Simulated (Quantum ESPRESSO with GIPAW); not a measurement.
**Solid-state NMR of BP by GIPAW**

Aim: the magnetic shielding of every site in BP.

Calculated with Quantum ESPRESSO with GIPAW 8.0dev (patched build); DFT, PBEsol, plane-wave PAW (pslibrary 1.0.0 recipes), scalar-relativistic, GIPAW; a patched development version of the program.

## (1) Starting point

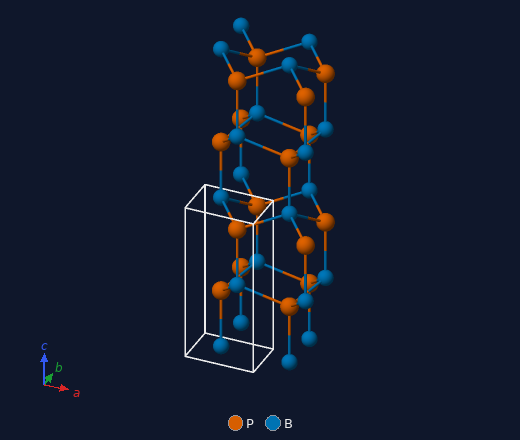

The cell as given, slightly off an axis (phosphorus orange, boron blue). 2×2×2 cells are drawn. Some periodic images of atoms are drawn too.

The cell is a computed entry of the Materials Project; it need not be the form that is stable at ambient conditions.

A relaxation of the atoms beforehand (Quantum ESPRESSO with GIPAW) moved none by more than 0.003 Å.

## (2) Self-consistent run

First the ground state. The response equations take the occupied wavefunctions as exact, so conv_thr is set much tighter than for an energy. No empty states are asked for: the response is solved without them. The mesh has a spacing of 0.19 Å⁻¹ at most. The PAW files were made with ld1.x from the pslibrary 1.0.0 recipes, with GIPAW reconstruction switched on.

File scf.in:

```
&control
  calculation = 'scf'
  prefix = 'x'
  outdir = './tmp/'
  pseudo_dir = './'
/
&system
  ibrav = 0
  nat = 4
  ntyp = 2
  ecutwfc = 55
  ecutrho = 330
  nbnd = 8
/
&electrons
  conv_thr = 1.0d-10
  mixing_beta = 0.7
  electron_maxstep = 100
/
ATOMIC_SPECIES
  P 30.974 P.pbesol-n-kjpaw_psl.1.0.0-gipaw.UPF
  B 10.810 B.pbesol-n-kjpaw_psl.1.0.0-gipaw.UPF
CELL_PARAMETERS angstrom
  3.18831564 0.00000000 0.00000000
  -1.59415782 2.76116234 0.00000000
  0.00000000 0.00000000 5.29007353
ATOMIC_POSITIONS crystal
  P 0.33333333 0.66666667 0.37459266
  P 0.66666667 0.33333333 0.87459266
  B 0.33333333 0.66666667 0.00040734
  B 0.66666667 0.33333333 0.50040734
K_POINTS automatic
  12 12 7 0 0 0
```

On the command line:

```
> mpirun -np 4 pw.x -nk 4 -in scf.in > scf.out
```

Log:

```text
using ibrav=0 with symmetry is DISCOURAGED, use correct ibrav instead

     bravais-lattice index     =            0
     lattice parameter (alat)  =       6.0250  a.u.
     unit-cell volume          =     314.2762 (a.u.)^3
     number of atoms/cell      =            4
     number of atomic types    =            2
     number of electrons       =        16.00
     number of Kohn-Sham states=            8
     kinetic-energy cutoff     =      55.0000  Ry
     charge density cutoff     =     330.0000  Ry
     scf convergence threshold =      1.0E-10
     mixing beta               =       0.7000
     number of iterations used =            8  plain     mixing
     Exchange-correlation= SLA-PW-PSX-PSC
                           (   1   4  10   8   0   0   0)
[...]
P                 5.00    30.97400     P ( 1.00)
     B                 3.00    10.81000     B ( 1.00)

     12 Sym. Ops. (no inversion) found ( 6 have fractional translation)
[...]
number of k points=    76
[...]
Dense  grid:    31875 G-vectors     FFT dimensions: (  36,  36,  60)

     Smooth grid:    17381 G-vectors     FFT dimensions: (  30,  30,  48)

     Initial potential from superposition of free atoms

     starting charge      15.9991, renormalised to      16.0000
     Starting wfcs are   16 randomized atomic wfcs

     Self-consistent Calculation

     iteration #  1     ecut=    55.00 Ry     beta= 0.70
     Davidson diagonalization with overlap
     ethr =  1.00E-02,  avg # of iterations =  2.0

     total energy              =    -131.18100587 Ry
     estimated scf accuracy    <       0.26447422 Ry

     iteration #  2     ecut=    55.00 Ry     beta= 0.70
     Davidson diagonalization with overlap
     ethr =  1.65E-03,  avg # of iterations =  2.0

     total energy              =    -131.23279083 Ry
     estimated scf accuracy    <       0.01767597 Ry

     iteration #  3     ecut=    55.00 Ry     beta= 0.70
     Davidson diagonalization with overlap
     ethr =  1.10E-04,  avg # of iterations =  2.0

     total energy              =    -131.23480539 Ry
     estimated scf accuracy    <       0.00095972 Ry

[...]
total energy              =    -131.23541146 Ry
[...]
iteration # 12     ecut=    55.00 Ry     beta= 0.70
     Davidson diagonalization with overlap
     ethr =  5.21E-11,  avg # of iterations =  2.3

     total energy              =    -131.23541146 Ry
     estimated scf accuracy    <          7.4E-10 Ry

     iteration # 13     ecut=    55.00 Ry     beta= 0.70
     Davidson diagonalization with overlap
     ethr =  4.60E-12,  avg # of iterations =  4.6

     The search for the lowest empty level did not converge at 4 k points, so a gap is not shown: raise nbnd to see it

     End of self-consistent calculation
     [one-electron energies left out]

!    total energy              =    -131.23541146 Ry
     total all-electron energy =     -1465.143797 Ry
     estimated scf accuracy    <          7.7E-11 Ry

     The total energy is the sum of the following terms:
     one-electron contribution =      14.56398514 Ry
     hartree contribution      =       2.53377477 Ry
     xc contribution           =     -14.69443901 Ry
     ewald contribution        =     -41.96275006 Ry
     one-center paw contrib.   =     -91.67598229 Ry

     convergence has been achieved in  13 iterations
[...]
JOB DONE.
```

Elapsed: 14 s, on 4 MPI ranks of Arm Neoverse V1, shared host; peak memory 0.56 GiB.

It converged in 13 cycles to an estimated accuracy of 8e-11 Ry, on 76 irreducible k-points.

## (3) Shieldings

A uniform field breaks periodicity, so gipaw.x applies it as a wave of small q and takes the limit. It solves for the first-order states, builds the induced current and gets the field at each nucleus by Biot–Savart; the PAW spheres add what the smooth waves miss near the nuclei. pawproj makes the reconstruction use the PAW data sets' own projectors.

File nmr.in:

```
&inputgipaw
  job = 'nmr'
  prefix = 'x'
  tmp_dir = './tmp/'
  restart_mode = 'from_scratch'
  verbosity = 'low'
  q_gipaw = 0.01
  spline_ps = .true.
  conv_threshold = 1.0d-11
  use_nmr_macroscopic_shape = .false.
  pawproj(1) = .true.
  pawproj(2) = .true.
/
```

On the command line:

```
> mpirun -np 4 gipaw.x -in nmr.in > nmr.out
```

Log:

```text
[banner, memory and clock lines left out]
[a note of our patched build left out]

     Parallelizing q-star over 1 images

     IMPORTANT: XC functional enforced from input :
     Exchange-correlation= PBESOL
                           (   1   4  10   8   0   0   0)
     Any further DFT definition will be discarded
     Please, verify this is what you really want

[...]
WARNING: some symmetry operations do not permute x, y and z, so the susceptibility and the shape term are
     wrong: all shieldings move alike (in wurtzite BN nosym gave 13 and 6 ppm more at 3 and 6 points an axis).
     Run pw.x with nosym, and raise the mesh until the susceptibility stays

     alpha_pv=     31.6948 eV

     spline_ps is .false., expect some extrapolation errors

     q-space interpolation up to    66.00 Rydberg

     GIPAW job: nmr
     NMR macroscopic correction: no
[...]
Computing the magnetic susceptibility     isolve=0    ethr=  0.1000E-10
     Starting from scratch
     k-point #    1 of    76      pool #  1    cpu time:       0.7
[...]
End of magnetic susceptibility calculation

     f-sum rule (1st term):
           -16.6482          0.0000          0.0000
            -0.0000        -16.6482         -0.0000
             0.0000         -0.0000        -16.6399

     f-sum rule (2nd term):
            -0.1580          0.0000          0.0000
             0.0000         -0.1580          0.0000
             0.0000          0.0000         -0.1577

     f-sum rule (should be   -16.7972):
           -16.8063          0.0000          0.0000
            -0.0000        -16.8063         -0.0000
             0.0000         -0.0000        -16.7976

[... susceptibilities left out ...]
     Contributions to the NMR chemical shifts: -------------------------------

     Macroscopic shape contribution in ppm:                    0.00
             0.0000          0.0000          0.0000
             0.0000          0.0000          0.0000
             0.0000          0.0000          0.0000

     Core contribution in ppm:

     Atom  1  P   pos: ( -0.000000  0.577350  0.621527)  core sigma:         907.87
     Atom  2  P   pos: (  0.500000  0.288675  1.451130)  core sigma:         907.87
     Atom  3  B   pos: ( -0.000000  0.577350  0.000676)  core sigma:         164.77
     Atom  4  B   pos: (  0.500000  0.288675  0.830279)  core sigma:         164.77

     Bare contribution in ppm:

     Atom  1  P   pos: ( -0.000000  0.577350  0.621527)  bare sigma:          -7.42
[...]
Atom  2  P   pos: (  0.500000  0.288675  1.451130)  bare sigma:          -7.42
[...]
Atom  3  B   pos: ( -0.000000  0.577350  0.000676)  bare sigma:         -14.41
[...]
Atom  4  B   pos: (  0.500000  0.288675  0.830279)  bare sigma:         -14.41
[...]
Diamagnetic contribution in ppm:

     Atom  1  P   pos: ( -0.000000  0.577350  0.621527)  dia sigma:          -2.50
[...]
Atom  2  P   pos: (  0.500000  0.288675  1.451130)  dia sigma:          -2.50
[...]
Atom  3  B   pos: ( -0.000000  0.577350  0.000676)  dia sigma:           3.19
[...]
Atom  4  B   pos: (  0.500000  0.288675  0.830279)  dia sigma:           3.19
[...]
Paramagnetic contribution in ppm:

     Atom  1  P   pos: ( -0.000000  0.577350  0.621527)  para sigma:        -515.59
[...]
Atom  2  P   pos: (  0.500000  0.288675  1.451130)  para sigma:        -515.59
[...]
Atom  3  B   pos: ( -0.000000  0.577350  0.000676)  para sigma:         -19.66
[...]
Atom  4  B   pos: (  0.500000  0.288675  0.830279)  para sigma:         -19.66
[...]
Paramagnetic US occ-occ contribution in ppm:

     Atom  1  P   pos: ( -0.000000  0.577350  0.621527)  para_oo sigma:          -0.34
[...]
Atom  2  P   pos: (  0.500000  0.288675  1.451130)  para_oo sigma:          -0.34
[...]
Atom  3  B   pos: ( -0.000000  0.577350  0.000676)  para_oo sigma:          -0.21
[...]
Atom  4  B   pos: (  0.500000  0.288675  0.830279)  para_oo sigma:          -0.21
[...]
Paramagnetic US L_R Q_R contribution in ppm:

     Atom  1  P   pos: ( -0.000000  0.577350  0.621527)  para_lq sigma:          69.44
[...]
Atom  2  P   pos: (  0.500000  0.288675  1.451130)  para_lq sigma:          69.44
[...]
Atom  3  B   pos: ( -0.000000  0.577350  0.000676)  para_lq sigma:          -2.60
[...]
Atom  4  B   pos: (  0.500000  0.288675  0.830279)  para_lq sigma:          -2.60
[...]
Total NMR chemical shifts in ppm: ---------------------------------------
     (adopting the Simpson convention for anisotropy and asymmetry)-----------

     Atom  1  P   pos: ( -0.000000  0.577350  0.621527)  Total sigma:         451.44
           438.9714          0.0000         -0.0000
             0.0000        438.9714          0.0000
            -0.0000          0.0000        476.3785

     P       1    anisotropy:     37.41    eta:    0.0000
[...]
Atom  2  P   pos: (  0.500000  0.288675  1.451130)  Total sigma:         451.44
[... its tensor is left out ...]
     Atom  3  B   pos: ( -0.000000  0.577350  0.000676)  Total sigma:         131.09
           128.5964          0.0000          0.0000
             0.0000        128.5964         -0.0000
             0.0000         -0.0000        136.0677

     B       3    anisotropy:      7.47    eta:    0.0000
[...]
Atom  4  B   pos: (  0.500000  0.288675  0.830279)  Total sigma:         131.09
[... its tensor is left out ...]
```

Elapsed: 2.4 min, on 4 MPI ranks; peak memory 0.28 GiB; 9.5 min of CPU time.

The f-sum rule is met to 0.0091 of 16.8 (0.05 %). Converged shieldings require that this miss be small, but a small miss does not prove them. gipaw.x warns that with these symmetry operations the susceptibility and the shape term are unreliable; the other terms are not touched.

From the symmetric part of each tensor, with principal values σ11 ≤ σ22 ≤ σ33: σ_iso is their mean, the span is σ33 − σ11 and the skew 3(σ_iso − σ22)/span. (gipaw.x prints an anisotropy in another convention.)

| site | atom no. | atoms in cell | σ_iso (ppm) | span (ppm) | skew |
| --- | --- | --- | --- | --- | --- |
| P | 1 | 2 | 451.4 | 37.4 | 1.00 |
| B | 3 | 2 | 131.1 | 7.5 | 1.00 |

The macroscopic shape term is switched off. Differences within the crystal don't depend on it, but shieldings of different compounds can't be compared to better than a few ppm without it.

An axis of order three or more runs through P and B, so two principal values coincide and the skew is ±1. In this run the largest span is that of P (site symmetry 3m), with principal values 439.0, 439.0 and 476.4 ppm.

11B also has a quadrupolar coupling here. It is not given: on PAW files the efg job of this gipaw.x leaves out the augmentation charge of neighbouring atoms and can miss by tens of per cent.

## (4) NMR parameters by site

Covalently bonded atoms count as neighbours within 1.18 times the sum of their radii. Otherwise a cation's neighbours lie within 1.2 times its shortest bond (1.3 for large cations, each anion's radius taken off where they differ), and an anion's are the cations that count it.

| site | atom no. | atoms in cell | surroundings | bonds (Å) | σ_iso (ppm) |
| --- | --- | --- | --- | --- | --- |
| P | 1 | 2 | PB4 | 1.96 to 1.98 | 451.4 |
| B | 3 | 2 | BP4 | 1.96 to 1.98 | 131.1 |

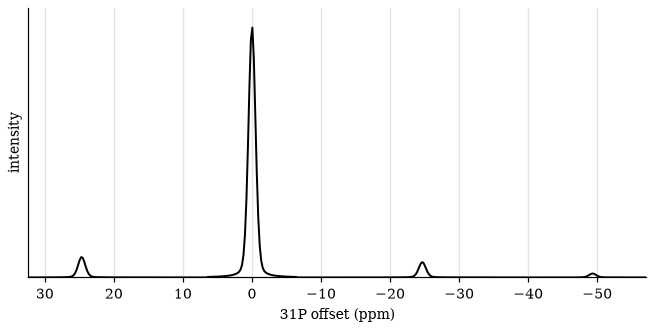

Simulated spectrum: 31P MAS at 10 kHz, 23.5 T (405.4 MHz), lines broadened by 1.2 ppm; the axis counts ppm from the isotropic position of P, as −Δσ; rigid lattice, with dipolar and J couplings left out. Lines over 1.5 % of the strongest (ppm: area): 24.7: 0.08, 0.0: 1.00, -24.7: 0.06, -49.3: 0.02. Spinning sidebands lie 24.7 ppm apart.

## (5) Summary of results

```json
{
 "31P shielding without shape term": "451.4 ppm",
 "11B shielding without shape term": "131.1 ppm"
}
```

In words: 31P has one site (PB4), with isotropic shielding 451.4 ppm (shape term left out). A shift needs a reference, δ = σ_ref − σ, fixed on measured compounds; for 31P of this kind at this level too few were at hand, or they scattered too widely about a line, so none is given. No sound run at another cutoff or mesh is at hand, so convergence rests on the f-sum rule and on experience with these files. This build of gipaw.x prints that it is not audited and that its numbers are no references by themselves. It also reports spline_ps as false although the input sets it; why was not traced.

[Banner, clock, file and message-heading lines were taken out of the pw.x and gipaw.x logs.]

[Logs are printed without paths, hosts, clocks, repeated set-up lines and the standing remarks that a program may print on its own settings, such as how far it seeks lower states.]

[Hosts, paths, dates, database ids (printed as entryN), source tags and the programs' standing remarks are cut or masked in the printed files.]

[Where no reference line passes its bar on scatter, no shift is given, so a measured shift of this compound may stand uncompared.]
